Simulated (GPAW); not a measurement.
# AlP (F-43m): refractive index against wavelength

The refractive index of AlP (F-43m) below the direct gap (3.34 eV on the mesh) is read from one computed spectrum, n = √(Re ε).

Symmetry: F-43m, No. 216, cubic system. Conventional cell: a = 5.451 Å, b = 5.451 Å, c = 5.451 Å, α = 90.00°, β = 90.00°, γ = 90.00°. P on site c is surrounded by 4 Al at 2.36 Å. Al on site a has 4 P at 2.36 Å as nearest neighbours.

Method: GPAW 26.7.0, PBE, RPA, k-mesh 11×11×11, local fields up to 50 eV, Lorentzian half width 0.15 eV.

Launch of the response step: `OMP_NUM_THREADS=1 python df.py`. The run took 19 s, its band step included, on 1 thread of Intel(R) Xeon(R) Platinum 8488C (Sapphire Rapids), on a shared host.

```tsv
wavelength (nm)	photon energy E (eV)	n
1550	0.800	2.7930
1310	0.946	2.8063
1064	1.165	2.8309
850	1.459	2.8742
700	1.771	2.9356
633	1.959	2.9818
532	2.331	?
```

In the single-oscillator model n² − 1 = E₀E_d/(E₀² − E²), so 1/(n² − 1) = E₀/E_d − E²/(E₀E_d) is linear in E².

Working, on the rows shown:

| x = E² (eV²) | y = 1/(n² − 1) |
| --- | --- |
| 0.639837 | 0.14704 |
| 0.895757 | 0.145448 |
| 1.35784 | 0.142572 |
| 2.12762 | 0.137722 |
| 3.13716 | 0.131272 |
| 3.83641 | 0.126725 |

Means: x̄ = 1.9991, ȳ = 0.13846. Σ(x − x̄)(y − ȳ) = -0.05185, Σ(x − x̄)² = 8.164. Slope = -0.05185 / 8.164 = -0.006351; intercept = ȳ − slope · x̄ = 0.15116. Turned back into n, the line misses the rows shown by at most 0.00073.

Question: What does the fit predict for the withheld row, and how well does it do?

Answer: At x = 5.4314 the line gives y = 0.11667, that is 3.0938. The run gave 3.1009, so the extrapolation is off by 0.0071, 2 % of the range in the table.

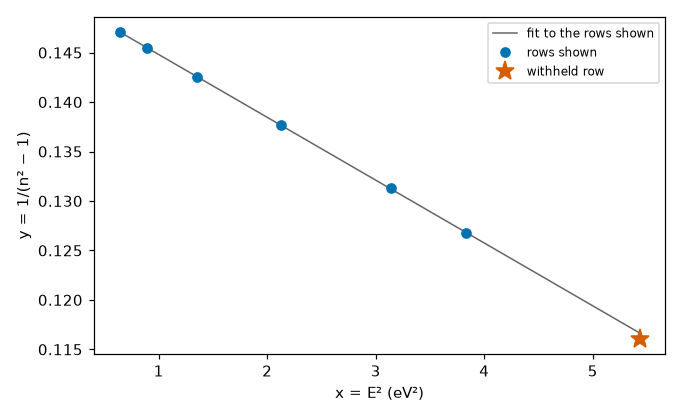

Refitted with all rows, the slope is -0.006447 and the intercept 0.15131. These give E₀ = √(intercept/−slope) = 4.84 eV and E_d = E₀/intercept = 32.0 eV; E₀ is 1.4 times the direct gap. The electronic limit at long wavelengths, without lattice vibrations, is n = √(1 + 1/intercept) = 2.758. The cell comes from an older database entry, whose edges can be off by a per cent or so. Excitons are left out; PBE gaps are as a rule too small. The values come from a sum over the points of one k-mesh and carry its error, which grows as the direct gap shrinks.

[Logs are printed without paths, hosts, clocks, repeated set-up lines and the standing remarks that a program may print on its own settings, such as how far it seeks lower states.]
